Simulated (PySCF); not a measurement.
# BCl2 (SMILES Cl[B]Cl) at UPBE/STO-6G

What is the energy change on altering one bond length of BCl2 at UPBE/STO-6G? The job is set up through a Python script.

Program for the calculation: PySCF 2.14.0.

14 further runs of the same task are left out: 2 that didn't finish, 12 set aside as unsound or not needed.

### 1 The system as given

BCl2: 3 atoms, total charge 0, spin state doublet. SMILES: `Cl[B]Cl`. The shape is that of a PBE0-D4/def2-TZVP optimisation.

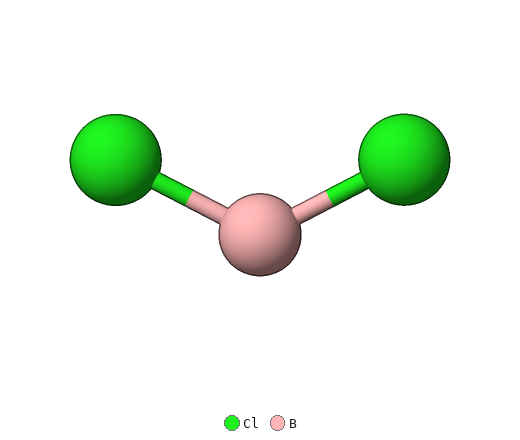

Viewed from a chosen angle; chlorine green, boron pink.

### 2 A single-point energy at UPBE/STO-6G

The input, start.xyz:

```xyz
3

Cl     0.371500    -1.525600     0.030000
B     -0.463900    -0.050300    -0.256900
Cl     0.081500     1.511100     0.213700
```

The input, job.py:

```python
from pyscf import gto, dft

molecule = gto.M(
    atom='start.xyz',
    verbose=4,
    max_memory=1860,
    spin=1,
    basis='sto-6g',
)

ks = dft.UKS(molecule)
ks.xc = 'pbe'
ks.conv_tol = 1e-10
ks.grids.level = 5
ks.kernel()
if not ks.converged:
    ks = ks.newton().run(ks.mo_coeff, ks.mo_occ)

energy = ks.e_tot
print('E = %.10f Eh' % energy)
```

Run with:

```bash
$ OMP_NUM_THREADS=1 python job.py
```

The log of the run:

```text
PySCF version 2.14.0

[INPUT] num. atoms = 3
[INPUT] num. electrons = 39
[INPUT] charge = 0
[INPUT] spin (= nelec alpha-beta = 2S) = 1
[INPUT] symmetry False subgroup None
[INPUT] Mole.unit = angstrom
[INPUT] Symbol           X                Y                Z      unit          X                Y                Z       unit  Magmom
[INPUT]  1 Cl     0.371500000000  -1.525600000000   0.030000000000 AA    0.702033255276  -2.882966175636   0.056691783737 Bohr   0.0
[INPUT]  2 B     -0.463900000000  -0.050300000000  -0.256900000000 AA   -0.876643949186  -0.095053224066  -0.485470641401 Bohr   0.0
[INPUT]  3 Cl     0.081500000000   1.511100000000   0.213700000000 AA    0.154012679152   2.855565146830   0.403834472820 Bohr   0.0

nuclear repulsion = 102.359078510122
number of shells = 13
number of NR pGTOs = 138
number of NR cGTOs = 23
basis = sto-6g
ecp = {}

******** <class 'pyscf.dft.uks.UKS'> ********
method = UKS
initial guess = minao
damping factor = 0
level_shift factor = 0
DIIS = <class 'pyscf.scf.diis.CDIIS'>
diis_start_cycle = 1
diis_space = 8
diis_damp = 0
SCF conv_tol = 1e-10
SCF conv_tol_grad = None
SCF max_cycles = 50
direct_scf = True
direct_scf_tol = 1e-13
number electrons alpha = 20  beta = 19
XC library pyscf.dft.libxc version 7.0.0
    S. Lehtola, C. Steigemann, M. J.T. Oliveira, and M. A.L. Marques.,  SoftwareX 7, 1–5 (2018)
XC functionals = pbe
    J. P. Perdew, K. Burke, and M. Ernzerhof.,  Phys. Rev. Lett. 77, 3865 (1996)
    J. P. Perdew, K. Burke, and M. Ernzerhof.,  Phys. Rev. Lett. 78, 1396 (1997)
    J. P. Perdew, K. Burke, and M. Ernzerhof.,  Phys. Rev. Lett. 77, 3865 (1996)
    J. P. Perdew, K. Burke, and M. Ernzerhof.,  Phys. Rev. Lett. 78, 1396 (1997)
radial grids:
    Treutler-Ahlrichs [JCP 102, 346 (1995); DOI:10.1063/1.469408] (M4) radial grids

becke partition: Becke, JCP 88, 2547 (1988); DOI:10.1063/1.454033
pruning grids: <function nwchem_prune>
grids dens level: 5
symmetrized grids: False
atomic radii adjust function: <function treutler_atomic_radii_adjust>
small_rho_cutoff = 0
Set gradient conv threshold to 1e-05
tot grids = 129256
init E= -941.448816577953
[... the frontier-level lines of each cycle are left out ...]

cycle= 1 E= -941.519482086533  delta_E= -0.0707  |g|= 0.221  |ddm|= 1.79
cycle= 2 E= -941.398918373319  delta_E= 0.121  |g|= 0.473  |ddm|= 1.12
cycle= 3 E= -941.566222489363  delta_E= -0.167  |g|= 0.00797  |ddm|= 0.703
cycle= 4 E= -941.566285789498  delta_E= -6.33e-05  |g|= 0.00125  |ddm|= 0.0183
cycle= 5 E= -941.56628815262  delta_E= -2.36e-06  |g|= 0.000219  |ddm|= 0.00381
cycle= 6 E= -941.566288251604  delta_E= -9.9e-08  |g|= 1.79e-05  |ddm|= 0.000994
cycle= 7 E= -941.566288251785  delta_E= -1.82e-10  |g|= 1.53e-05  |ddm|= 8.85e-05
cycle= 8 E= -941.566288252072  delta_E= -2.87e-10  |g|= 2.14e-06  |ddm|= 4.07e-05
cycle= 9 E= -941.566288252077  delta_E= -4.32e-12  |g|= 1.21e-07  |ddm|= 4.26e-06
Extra cycle  E= -941.566288252076  delta_E= 2.27e-13  |g|= 1.84e-07  |ddm|= 5.51e-07
converged SCF energy = -941.566288252076  <S^2> = 0.75382364  2S+1 = 2.00382
E = -941.5662882521 Eh
```

It took 5.1 s on 1 thread of AMD EPYC 7R43 (Zen 3), shared host; peak memory 0.21 GiB.

### 3 The distorted shape

The input, job.py:

```python
from pyscf import gto, dft

mol = gto.M(
    atom='Cl 0.098814 -2.306260 -0.205288; B -0.736586 -0.830960 -0.492188; Cl 0.081500 1.511100 0.213700',
    spin=1,
    max_memory=1860,
    verbose=4,
    basis='sto-6g',
)

calc0 = dft.UKS(mol)
calc0.xc = 'pbe'
calc0.grids.level = 5
calc0.conv_tol = 1e-10
calc0.kernel()
if not calc0.converged:
    calc0 = calc0.newton().run(calc0.mo_coeff, calc0.mo_occ)

e_final = calc0.e_tot
print('Final energy', e_final)
```

Run with:

```bash
$ OMP_NUM_THREADS=1 python job.py
```

The log of the run:

```text
PySCF version 2.14.0

[INPUT] num. atoms = 3
[INPUT] num. electrons = 39
[INPUT] charge = 0
[INPUT] spin (= nelec alpha-beta = 2S) = 1
[INPUT] symmetry False subgroup None
[INPUT] Mole.unit = angstrom
[INPUT] Symbol           X                Y                Z      unit          X                Y                Z       unit  Magmom
[INPUT]  1 Cl     0.098814000000  -2.306260000000  -0.205288000000 AA    0.186731397273  -4.358199772039  -0.387938096660 Bohr   0.0
[INPUT]  2 B     -0.736586000000  -0.830960000000  -0.492188000000 AA   -1.391945807189  -1.570286820469  -0.930100521797 Bohr   0.0
[INPUT]  3 Cl     0.081500000000   1.511100000000   0.213700000000 AA    0.154012679152   2.855565146830   0.403834472820 Bohr   0.0

nuclear repulsion = 83.4202539123187
number of shells = 13
number of NR pGTOs = 138
number of NR cGTOs = 23
basis = sto-6g
ecp = {}

******** <class 'pyscf.dft.uks.UKS'> ********
method = UKS
initial guess = minao
damping factor = 0
level_shift factor = 0
DIIS = <class 'pyscf.scf.diis.CDIIS'>
diis_start_cycle = 1
diis_space = 8
diis_damp = 0
SCF conv_tol = 1e-10
SCF conv_tol_grad = None
SCF max_cycles = 50
direct_scf = True
direct_scf_tol = 1e-13
number electrons alpha = 20  beta = 19
XC library pyscf.dft.libxc version 7.0.0
    S. Lehtola, C. Steigemann, M. J.T. Oliveira, and M. A.L. Marques.,  SoftwareX 7, 1–5 (2018)
XC functionals = pbe
    J. P. Perdew, K. Burke, and M. Ernzerhof.,  Phys. Rev. Lett. 77, 3865 (1996)
    J. P. Perdew, K. Burke, and M. Ernzerhof.,  Phys. Rev. Lett. 78, 1396 (1997)
    J. P. Perdew, K. Burke, and M. Ernzerhof.,  Phys. Rev. Lett. 77, 3865 (1996)
    J. P. Perdew, K. Burke, and M. Ernzerhof.,  Phys. Rev. Lett. 78, 1396 (1997)
radial grids:
    Treutler-Ahlrichs [JCP 102, 346 (1995); DOI:10.1063/1.469408] (M4) radial grids

[... 93 lines left out ...]
converged SCF energy = -941.467533484396  <S^2> = 0.7635966  2S+1 = 2.0135507
Final energy -941.4675334843955
```

It took 9.9 s on 1 thread of AMD EPYC 7R43 (Zen 3), shared host; peak memory 0.21 GiB.

### 4 Outcome

Level: UPBE/STO-6G.

```
                                                          quantity          value
                                         first shape: total energy  -941.56629 Eh
                                        first shape: dipole moment         0.40 D
                   first shape: HOMO energy (highest over α and β)       -3.05 eV
                    first shape: LUMO energy (lowest over α and β)       -0.81 eV
                                                 first shape: ⟨S²⟩          0.754
                                     distorted shape: total energy  -941.46753 Eh
                                    distorted shape: dipole moment         3.36 D
               distorted shape: HOMO energy (highest over α and β)       -4.21 eV
                distorted shape: LUMO energy (lowest over α and β)       -2.98 eV
                                             distorted shape: ⟨S²⟩          0.764
energy change with the B2–Cl3 bond stretched from 1.720 to 2.579 Å       2.687 eV
```

With the B2–Cl3 bond stretched from 1.720 to 2.579 Å the energy rises by 2.69 eV (259 kJ/mol). The first shape isn't relaxed at this level, so the change isn't measured from a minimum. The minimal basis adds a large error of its own. Mulliken charges (first shape) run from -0.11 on Cl1 to +0.22 on B2.
